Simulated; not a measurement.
# H2Se (singlet): correlated methods under varied settings at distance Se1–H3 = 3.229 Å

What do other methods and options give for H2Se (singlet) at this geometry, and how long do they take?

Method: the settings change from run to run; program: unnamed code, Gaussian basis.

17 further runs of the same task are left out: 16 that didn't finish, 1 set aside as unsound or not needed. Runs told in other sessions of the task aren't counted.

**1. The geometry**

The geometry derives from a PBE0/def2-TZVP stationary point (not a proven minimum). One bond is set to the value named and the two fragments are kept rigid. No spin-orbit coupling is included. The filled d shell of Se may be among the frozen orbitals whatever the setting's name suggests.

3 atoms, charge 0, spin multiplicity 1.

Atoms are counted from 1 here; the program's logs count them from 0.

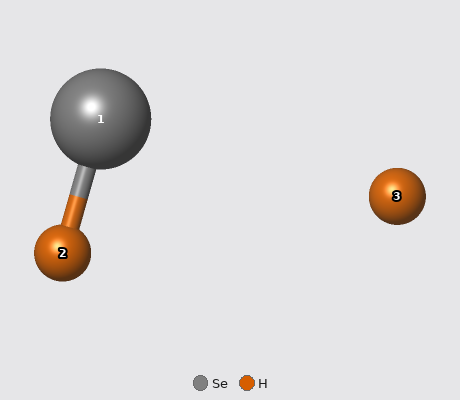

The geometry (selenium grey, hydrogen orange); atoms are numbered from 1 in the order of the file.

Geometry (Å):

```xyz
3
charge 0, multiplicity 1
Se    0.00000   -0.04090   -0.01567
H     0.00000    0.98559   -1.06346
H     0.00000    2.21877    2.29091
```

**2. NEVPT2(4,2)/6-31G***

The input, in.yaml:

```yaml
crystal:
  periodic: [false, false, false]
  atoms:
    - {symbol: Se, position_ang: [0.000000, -0.040904, -0.015669]}
    - {symbol: H, position_ang: [0.000000, 0.985594, -1.063459]}
    - {symbol: H, position_ang: [0.000000, 2.218774, 2.290908]}
basis:
  gaussian: {orbitals: "6-31G*"}
correlation: {method: sc_nevpt2, electrons: valence, active_space: {window: {electrons: 4, orbitals: 2}}}
```

Launch:

```sh
$ dft run in.yaml --threads 1 --pin off --events-out ev --progress --plain --max-ram 2393MiB
```

Standard output:

```text
Functional definition: HF
  name "HF"
  cite "Fock, Z. Phys. 61, 126 (1930) doi:10.1007/BF01340294"
  parent pbe
  exchange = exact_x
  correlation = 0
398 factors; integrals over basis functions are off by at most 6.1e-4 eV
mean field evaluation 1: about -65317.1902 eV, gradient 1.7e1 eV
mean field evaluation 2: about -65317.1900 eV, gradient 1.7e1 eV
mean field evaluation 4: about -65320.2776 eV, gradient 6.5e0 eV
mean field evaluation 8: about -65320.4689 eV, gradient 2.4e-1 eV
mean field -65320.46931188 eV, -2400.4829714072 hartree, gradient 2.2e-6 eV, S^2 0.000000; 0 other end points of the search recorded, 0 dependent functions left out; unrestricted orbitals would lower it
reference -65320.46931188 eV, -2400.4829714072 hartree; 18, 18 occupied and 21, 21 virtual orbitals, 398 factors
state -65320.46931188 eV, -2400.4829714072 hartree
state -65320.46931188 eV, -2400.4829714072 hartree; corrected -65328.30571241 eV, -2400.7709538150 hartree
WARN: 2 active orbitals are nearly empty or full. The corrections depend on them more than the energy does, and are more stable in an active space without them
Total energy: -65328.30571241 eV, -2400.7709538150 hartree
```

It took 1 s on 1 thread of Arm Neoverse V1, shared host.

From the report: 1 determinant; active occupations 2.00, 2.00. The report marks this result as in doubt.

**3. CCSD on RHF/def2-mTZVP**

The input, in.yaml:

```yaml
crystal:
  periodic: [false, false, false]
  atoms:
    - {symbol: Se, position_ang: [0.000000, -0.040904, -0.015669]}
    - {symbol: H, position_ang: [0.000000, 0.985594, -1.063459]}
    - {symbol: H, position_ang: [0.000000, 2.218774, 2.290908]}
basis:
  gaussian: {orbitals: def2-mTZVP}
magnetization: {spin_polarized: false}
correlation: {method: ccsd, electrons: outside_noble_gas}
scf: {lower_state_search: light}
output: {forces: true}
```

Launched as before.

Standard output:

```text
Functional definition: HF
  name "HF"
  cite "Fock, Z. Phys. 61, 126 (1930) doi:10.1007/BF01340294"
  parent pbe
  exchange = exact_x
  correlation = 0
400 factors; integrals over basis functions are off by at most 5.0e-4 eV
mean field evaluation 1: about -65325.8001 eV, gradient 1.6e1 eV
mean field evaluation 2: about -65325.8139 eV, gradient 1.6e1 eV
mean field evaluation 4: about -65328.5197 eV, gradient 5.8e0 eV
mean field evaluation 8: about -65328.6742 eV, gradient 2.9e-4 eV
mean field evaluation 16: about -65328.4925 eV, gradient 5.8e0 eV
mean field evaluation 32: about -65325.7183 eV, gradient 7.4e-4 eV
mean field -65328.67420658 eV, -2400.7844957259 hartree, gradient 1.6e-6 eV, S^2 0.000000; 1 other end points of the search recorded, 0 dependent functions left out; unrestricted orbitals would lower it
mean field evaluation 64: about -65331.8631 eV, gradient 4.4e-1 eV
determinant -65328.67420658 eV, -2400.7844957259 hartree, with singles and doubles -65334.88809293 eV, -2401.0128518373 hartree
determinant -65325.71826002 eV, -2400.6758666937 hartree, with singles and doubles -65333.16884709 eV, -2400.9496707183 hartree
mean field evaluation 96: about -65328.8305 eV, gradient 1.3e-1 eV
mean field evaluation 128: about -65328.6742 eV, gradient 1.5e-3 eV
mean field evaluation 160: about -65331.7742 eV, gradient 2.4e0 eV
mean field evaluation 192: about -65327.3317 eV, gradient 4.9e0 eV
unrestricted determinant -65331.86590945 eV, -2400.9017886432 hartree, S^2 0.9879
14 core orbitals not correlated: weight in the atoms' cores, before any rotation towards them, 1.000 or more for the frozen orbitals, at most 0.000 for the correlated occupied ones
reference -65328.67420658 eV, -2400.7844957259 hartree; 4, 4 occupied and 24, 24 virtual orbitals, 400 factors
second order -4.55170438 eV of doubles, -0.00000000 eV of singles
cycle   1  -4.52420372 eV  change    -1.1e0 eV  update   1.4e-1
cycle   2  -5.07960784 eV  change   -5.6e-1 eV  update   1.0e-1
cycle   3  -5.41560434 eV  change   -3.4e-1 eV  update   7.8e-2
cycle   4  -5.64008543 eV  change   -2.2e-1 eV  update   5.8e-2
cycle   5  -6.21388621 eV  change   -5.7e-1 eV  update   4.3e-2
cycle   6  -6.10947952 eV  change    1.0e-1 eV  update   5.0e-3
cycle   7  -6.14518120 eV  change   -3.6e-2 eV  update   4.8e-3
cycle   8  -6.17154270 eV  change   -2.6e-2 eV  update   1.8e-3
cycle   9  -6.16131153 eV  change    1.0e-2 eV  update   1.1e-3
cycle  10  -6.16095253 eV  change    3.6e-4 eV  update   2.4e-4
cycle  11  -6.16128648 eV  change   -3.3e-4 eV  update   8.1e-5
cycle  12  -6.16115476 eV  change    1.3e-4 eV  update   2.2e-5
cycle  13  -6.16136070 eV  change   -2.1e-4 eV  update   1.9e-5
cycle  14  -6.16133651 eV  change    2.4e-5 eV  update   2.9e-6
cycle  15  -6.16133973 eV  change   -3.2e-6 eV  update   1.0e-6
cycle  16  -6.16133890 eV  change    8.3e-7 eV  update   3.5e-7
cycle  17  -6.16133542 eV  change    3.5e-6 eV  update   8.7e-7
cycle  18  -6.16133002 eV  change    5.4e-6 eV  update   5.3e-7
cycle  19  -6.16132986 eV  change    1.6e-7 eV  update   5.8e-8
WARN: these amplitudes may be one of several solutions (largest doubles amplitude 0.64, level shift 5.59 eV)
the calculation of the forces begins
Total energy: -65334.83553644 eV, -2401.0109204221 hartree
Atom 0 at     0.000000    -0.040904    -0.015669 Å, force    -0.000000    -0.029401     0.693711 eV/Å
Atom 1 at     0.000000     0.985594    -1.063459 Å, force     0.000000     0.363287    -0.337974 eV/Å
Atom 2 at     0.000000     2.218774     2.290908 Å, force     0.000000    -0.333886    -0.355737 eV/Å
Dipole moment:    -0.000000     0.116702    -0.107565 e Å
```

Wall time 2.5 s (1 thread of Arm Neoverse V1, shared host).

From the report: correlation -6.1613 eV; T1 0.042; largest double amplitude 0.64. The report flags that the cluster equations may have other roots.

**4. MRCISD+Q(relaxed)(4,7)/def2-mTZVP**

The input, in.yaml:

```yaml
crystal:
  periodic: [false, false, false]
  atoms:
    - {symbol: Se, position_ang: [0.000000, -0.040904, -0.015669]}
    - {symbol: H, position_ang: [0.000000, 0.985594, -1.063459]}
    - {symbol: H, position_ang: [0.000000, 2.218774, 2.290908]}
basis:
  gaussian: {orbitals: def2-mTZVP}
correlation: {method: fic_mrcisd_q_relaxed, electrons: outside_noble_gas, active_space: {window: {electrons: 4, orbitals: 7}, states: [{multiplicity: 1, weights: [0.5, 0.5, 1]}, {multiplicity: 3, weights: [1]}]}}
```

Launched as before.

Standard output:

```text
Functional definition: HF
  name "HF"
  cite "Fock, Z. Phys. 61, 126 (1930) doi:10.1007/BF01340294"
  parent pbe
  exchange = exact_x
  correlation = 0
628 factors; integrals over basis functions are off by at most 1.7e-7 eV
mean field evaluation 1: about -65325.7937 eV, gradient 1.6e1 eV
mean field evaluation 2: about -65325.8106 eV, gradient 1.6e1 eV
mean field evaluation 4: about -65328.5201 eV, gradient 5.8e0 eV
mean field evaluation 8: about -65328.6742 eV, gradient 3.2e-4 eV
mean field -65328.67424524 eV, -2400.7844971466 hartree, gradient 2.9e-6 eV, S^2 0.000000; 0 other end points of the search recorded, 0 dependent functions left out; unrestricted orbitals would lower it
reference -65328.67424524 eV, -2400.7844971466 hartree; 18, 18 occupied and 24, 24 virtual orbitals, 628 factors
state -65332.12230997 eV, -2400.9112111885 hartree
state -65332.10030996 eV, -2400.9104027031 hartree
state -65326.05120328 eV, -2400.6881021328 hartree
contracted CI cycle   1: correlation -0.00000000 eV, -0.0000000000 hartree, residual 1.31e1 eV
contracted CI cycle   2: correlation -2.69917874 eV, -0.0991929891 hartree, residual 2.49e0 eV
contracted CI cycle   3: correlation -2.80449442 eV, -0.1030632690 hartree, residual 7.08e-1 eV
contracted CI cycle   4: correlation -2.81319440 eV, -0.1033829874 hartree, residual 2.60e-1 eV
contracted CI cycle   5: correlation -2.81445106 eV, -0.1034291687 hartree, residual 9.35e-2 eV
contracted CI cycle   6: correlation -2.81460418 eV, -0.1034347959 hartree, residual 3.37e-2 eV
contracted CI cycle   7: correlation -2.81462450 eV, -0.1034355426 hartree, residual 1.14e-2 eV
contracted CI cycle   8: correlation -2.81462657 eV, -0.1034356187 hartree, residual 3.17e-3 eV
contracted CI cycle   9: correlation -2.81462673 eV, -0.1034356243 hartree, residual 9.16e-4 eV
state -65332.12230997 eV, -2400.9112111885 hartree; corrected -65335.09931072 eV, -2401.0206139482 hartree
contracted CI cycle   1: correlation -0.00000000 eV, -0.0000000000 hartree, residual 1.35e1 eV
contracted CI cycle   2: correlation -2.84445773 eV, -0.1045318935 hartree, residual 2.67e0 eV
contracted CI cycle   3: correlation -2.96806012 eV, -0.1090741975 hartree, residual 7.53e-1 eV
contracted CI cycle   4: correlation -2.97798823 eV, -0.1094390489 hartree, residual 2.49e-1 eV
contracted CI cycle   5: correlation -2.97910388 eV, -0.1094800484 hartree, residual 9.49e-2 eV
contracted CI cycle   6: correlation -2.97925234 eV, -0.1094855039 hartree, residual 3.66e-2 eV
contracted CI cycle   7: correlation -2.97927509 eV, -0.1094863401 hartree, residual 1.45e-2 eV
contracted CI cycle   8: correlation -2.97927899 eV, -0.1094864835 hartree, residual 5.46e-3 eV
contracted CI cycle   9: correlation -2.97927948 eV, -0.1094865014 hartree, residual 1.63e-3 eV
contracted CI cycle  10: correlation -2.97927952 eV, -0.1094865031 hartree, residual 5.60e-4 eV
state -65332.10030996 eV, -2400.9104027031 hartree; corrected -65335.26705492 eV, -2401.0267784337 hartree
contracted CI cycle   1: correlation 0.00000000 eV, 0.0000000000 hartree, residual 1.33e1 eV
contracted CI cycle   2: correlation -3.11078591 eV, -0.1143192737 hartree, residual 2.39e0 eV
contracted CI cycle   3: correlation -3.22495226 eV, -0.1185148097 hartree, residual 6.58e-1 eV
contracted CI cycle   4: correlation -3.23365084 eV, -0.1188344763 hartree, residual 2.47e-1 eV
contracted CI cycle   5: correlation -3.23504820 eV, -0.1188858287 hartree, residual 1.24e-1 eV
contracted CI cycle   6: correlation -3.23505647 eV, -0.1188861323 hartree, residual 1.54e-1 eV
contracted CI cycle   7: correlation -3.23494361 eV, -0.1188819848 hartree, residual 6.44e-2 eV
contracted CI cycle   8: correlation -3.23501888 eV, -0.1188847511 hartree, residual 2.88e-2 eV
contracted CI cycle   9: correlation -3.23503380 eV, -0.1188852993 hartree, residual 1.12e-2 eV
contracted CI cycle  10: correlation -3.23503651 eV, -0.1188853988 hartree, residual 4.28e-3 eV
contracted CI cycle  11: correlation -3.23503698 eV, -0.1188854163 hartree, residual 2.08e-3 eV
contracted CI cycle  12: correlation -3.23503709 eV, -0.1188854201 hartree, residual 9.76e-4 eV
state -65326.05120328 eV, -2400.6881021328 hartree; corrected -65329.55140909 eV, -2400.8167323238 hartree
state -65332.14407788 eV, -2400.9120111445 hartree
contracted CI cycle   1: correlation 0.00000000 eV, 0.0000000000 hartree, residual 1.31e1 eV
contracted CI cycle   2: correlation -2.70312284 eV, -0.0993379322 hartree, residual 2.49e0 eV
contracted CI cycle   3: correlation -2.80849232 eV, -0.1032101892 hartree, residual 7.13e-1 eV
contracted CI cycle   4: correlation -2.81732323 eV, -0.1035347191 hartree, residual 2.61e-1 eV
contracted CI cycle   5: correlation -2.81863462 eV, -0.1035829117 hartree, residual 9.18e-2 eV
contracted CI cycle   6: correlation -2.81877978 eV, -0.1035882463 hartree, residual 3.05e-2 eV
contracted CI cycle   7: correlation -2.81879682 eV, -0.1035888726 hartree, residual 1.06e-2 eV
contracted CI cycle   8: correlation -2.81879862 eV, -0.1035889385 hartree, residual 2.93e-3 eV
contracted CI cycle   9: correlation -2.81879875 eV, -0.1035889436 hartree, residual 8.10e-4 eV
state -65332.14407788 eV, -2400.9120111445 hartree; corrected -65335.12626067 eV, -2401.0216043404 hartree
Total energy: -65333.28695086 eV, -2400.9540109517 hartree
```

Run time: 5.5 s. Hardware: 1 thread of Arm Neoverse V1, shared host.

From the report: 220 determinants; active occupations (of the averaged states) 1.54, 1.16, 0.95, 0.33, 0.01, 0.01, 0.00.

**5. BCCD/cc-pVDZ**

The input, in.yaml:

```yaml
crystal:
  periodic: [false, false, false]
  atoms:
    - {symbol: Se, position_ang: [0.000000, -0.040904, -0.015669]}
    - {symbol: H, position_ang: [0.000000, 0.985594, -1.063459]}
    - {symbol: H, position_ang: [0.000000, 2.218774, 2.290908]}
basis:
  gaussian: {orbitals: cc-pVDZ}
magnetization: {spin_polarized: false}
hamiltonian: {xc: {name: PBE}}
correlation: {method: bccd, electrons: outside_noble_gas, diis_vectors: 4}
scf: {lower_state_search: off}
```

Launched as before.

Standard output:

```text
Functional definition: PBE
  name "PBE"
  cite "Perdew, Burke & Ernzerhof, Phys. Rev. Lett. 77, 3865 (1996) doi:10.1103/PhysRevLett.77.3865"
  parent pbe
  parameter kappa = 0.804
  parameter beta = 0.06672455060314922
  exchange = pbe_x(kappa = kappa, mu = beta*pi^2/3)
  correlation = pbe_c(beta = beta)
these checks for a lower state are left out or cut short: stability, starts, cluster_reference, orbital_swaps, neighbouring_geometries, increment
417 factors; integrals over basis functions are off by at most 5.1e-4 eV
mean field evaluation 1: about -65365.3459 eV, gradient 1.7e1 eV
mean field evaluation 2: about -65365.3426 eV, gradient 1.7e1 eV
mean field evaluation 4: about -65363.4292 eV, gradient 2.2e1 eV
mean field evaluation 8: about -65367.1229 eV, gradient 5.5e-3 eV
mean field -65367.12290008 eV, -2402.1974591507 hartree, gradient 2.7e-6 eV, S^2 0.000000; 0 other end points of the search recorded, 0 dependent functions left out
14 core orbitals not correlated: weight in the atoms' cores, before any rotation towards them, 1.000 or more for the frozen orbitals, at most 0.000 for the correlated occupied ones
reference -65327.46077390 eV, -2400.7399028977 hartree; 4, 4 occupied and 19, 19 virtual orbitals, 417 factors
second order -5.14085747 eV of doubles, -0.27267182 eV of singles
cycle   1  -4.88386753 eV  change    -1.2e0 eV  update   1.3e-1
cycle   2  -5.42731869 eV  change   -5.4e-1 eV  update   9.5e-2
cycle   3  -5.75334796 eV  change   -3.3e-1 eV  update   7.3e-2
cycle   4  -5.97393820 eV  change   -2.2e-1 eV  update   5.6e-2
cycle   5  -6.60399552 eV  change   -6.3e-1 eV  update   4.2e-2
cycle   6  -6.48060870 eV  change    1.2e-1 eV  update   5.3e-3
cycle   7  -6.50663012 eV  change   -2.6e-2 eV  update   5.0e-3
cycle   8  -6.55402467 eV  change   -4.7e-2 eV  update   2.6e-3
cycle   9  -6.53554970 eV  change    1.8e-2 eV  update   1.4e-3
cycle  10  -6.53859389 eV  change   -3.0e-3 eV  update   4.1e-4
cycle  11  -6.53888117 eV  change   -2.9e-4 eV  update   2.0e-4
cycle  12  -6.53882963 eV  change    5.2e-5 eV  update   6.8e-5
cycle  13  -6.53872044 eV  change    1.1e-4 eV  update   2.5e-5
cycle  14  -6.53872971 eV  change   -9.3e-6 eV  update   1.3e-5
cycle  15  -6.53873653 eV  change   -6.8e-6 eV  update   4.9e-6
cycle  16  -6.53873751 eV  change   -9.8e-7 eV  update   1.7e-6
cycle  17  -6.53873319 eV  change    4.3e-6 eV  update   1.1e-6
cycle  18  -6.53873066 eV  change    2.5e-6 eV  update   5.7e-7
cycle  19  -6.53872993 eV  change    7.4e-7 eV  update   3.8e-7
WARN: these amplitudes may be one of several solutions (largest doubles amplitude 0.65, level shift 7.25 eV)
Total energy: -65333.99950383 eV, -2400.9801967903 hartree
Checks for a lower state left out: stability, starts, cluster_reference, orbital_swaps, neighbouring_geometries, increment
```

Wall time 0.81 s (1 thread of Arm Neoverse V1, shared host).

From the report: correlation -6.5387 eV; largest double amplitude 0.65. The report flags that the cluster equations may have other roots.

**6. CCSD(T) on UHF/def2-SVPD**

The input, in.yaml:

```yaml
crystal:
  periodic: [false, false, false]
  atoms:
    - {symbol: Se, position_ang: [0.000000, -0.040904, -0.015669]}
    - {symbol: H, position_ang: [0.000000, 0.985594, -1.063459]}
    - {symbol: H, position_ang: [0.000000, 2.218774, 2.290908]}
basis:
  gaussian: {orbitals: def2-SVPD, fitting: {mean_field: def2-universal-jkfit}}
magnetization: {spin_polarized: true, initial_magnetization: 0}
correlation: {method: ccsd_t, electrons: outside_noble_gas}
```

Launched as before.

Standard output:

```text
Functional definition: HF
  name "HF"
  cite "Fock, Z. Phys. 61, 126 (1930) doi:10.1007/BF01340294"
  parent pbe
  exchange = exact_x
  correlation = 0
302 factors; integrals over basis functions are off by at most 6.7e-1 eV
mean field evaluation 1: about -65317.9317 eV, gradient 1.2e1 eV
mean field evaluation 2: about -65317.9578 eV, gradient 1.8e1 eV
mean field evaluation 4: about -65320.9067 eV, gradient 1.0e0 eV
mean field evaluation 8: about -65321.5078 eV, gradient 3.7e0 eV
mean field evaluation 16: about -65324.0570 eV, gradient 5.4e-7 eV
mean field evaluation 32: about -65324.0570 eV, gradient 2.6e-6 eV
mean field evaluation 64: about -65323.0775 eV, gradient 7.4e0 eV
mean field evaluation 96: about -65323.9900 eV, gradient 5.8e-3 eV
mean field evaluation 128: about -65324.0534 eV, gradient 4.9e-1 eV
mean field evaluation 160: about -65324.0570 eV, gradient 2.6e-2 eV
mean field evaluation 192: about -65319.9726 eV, gradient 2.4e-2 eV
mean field evaluation 224: about -65318.2925 eV, gradient 7.6e-2 eV
mean field evaluation 256: about -65318.7390 eV, gradient 8.0e-2 eV
mean field evaluation 288: about -65316.7445 eV, gradient 5.6e0 eV
mean field evaluation 320: about -65316.5017 eV, gradient 3.4e-2 eV
mean field evaluation 352: about -65323.9900 eV, gradient 7.6e-3 eV
mean field evaluation 384: about -65319.9726 eV, gradient 2.3e-2 eV
mean field evaluation 416: about -65324.0570 eV, gradient 1.9e-3 eV
mean field -65324.05700053 eV, -2400.6148165332 hartree, gradient 4.8e-7 eV, S^2 0.988272; 13 other end points of the search recorded, 0 dependent functions left out
determinant -65324.05700053 eV, -2400.6148165332 hartree, with singles and doubles -65327.50989680 eV, -2400.7417081309 hartree
determinant -65323.98996350 eV, -2400.6123529678 hartree, with singles and doubles -65327.44066688 eV, -2400.7391639782 hartree
determinant -65324.05700053 eV, -2400.6148165332 hartree, with singles and doubles -65327.52057890 eV, -2400.7421006905 hartree
determinant -65323.98996350 eV, -2400.6123529678 hartree, with singles and doubles -65327.44373793 eV, -2400.7392768370 hartree
determinant -65320.91992708 eV, -2400.4995312103 hartree, with singles and doubles -65327.32774118 eV, -2400.7350140353 hartree
14 core orbitals not correlated: weight in the atoms' cores, before any rotation towards them, 1.000 or more for the frozen orbitals, at most 0.000 for the correlated occupied ones
reference -65324.05700053 eV, -2400.6148165332 hartree; 4, 4 occupied and 39, 39 virtual orbitals, 302 factors
second order -2.90260908 eV of doubles, -0.00000000 eV of singles
cycle   1  -3.46357805 eV  change    3.2e-7 eV  update   2.6e-6
perturbative correction -0.08873769 eV, -0.0032610499 hartree
Total energy: -65327.60931627 eV, -2400.7453617289 hartree
```

It took 7 s on 1 thread of Arm Neoverse V1, shared host.

From the report: ⟨S²⟩ of the determinant 0.988 (pure singlet: 0.00); correlation -3.5523 eV; T1 0.013; largest double amplitude 0.05. The determinant of CCSD(T) (⟨S²⟩ 0.99) is far from a pure spin state, so its energy mixes those of several spin states; high orders of coupled cluster remove much of that, low ones don't.

**7. CISD/6-31G**

The input, in.yaml:

```yaml
crystal:
  periodic: [false, false, false]
  atoms:
    - {symbol: Se, position_ang: [0.000000, -0.040904, -0.015669]}
    - {symbol: H, position_ang: [0.000000, 0.985594, -1.063459]}
    - {symbol: H, position_ang: [0.000000, 2.218774, 2.290908]}
basis:
  gaussian: {orbitals: 6-31G}
correlation: {active_space: {ras: {orbitals: [9, 0, 15], electrons: 18, max_holes: 2, max_particles: 2}, fixed_orbitals: true}}
```

Same command.

Standard output:

```text
Functional definition: HF
  name "HF"
  cite "Fock, Z. Phys. 61, 126 (1930) doi:10.1007/BF01340294"
  parent pbe
  exchange = exact_x
  correlation = 0
318 factors; integrals over basis functions are off by at most 7.2e-4 eV
mean field evaluation 1: about -65315.7388 eV, gradient 1.7e1 eV
mean field evaluation 2: about -65315.7522 eV, gradient 1.7e1 eV
mean field evaluation 4: about -65318.7527 eV, gradient 5.5e0 eV
mean field evaluation 8: about -65318.8998 eV, gradient 7.5e-4 eV
mean field -65318.89982479 eV, -2400.4252938204 hartree, gradient 8.7e-6 eV, S^2 0.000000; 0 other end points of the search recorded, 0 dependent functions left out
reference -65318.89982479 eV, -2400.4252938204 hartree; 18, 18 occupied and 15, 15 virtual orbitals, 318 factors
state -65325.66471910 eV, -2400.6738991011 hartree
Total energy: -65325.66471910 eV, -2400.6738991011 hartree
```

It took 0.81 s on 1 thread of Arm Neoverse V1, shared host.

From the report: 13,420 determinants.

[end of part 1 of 2]
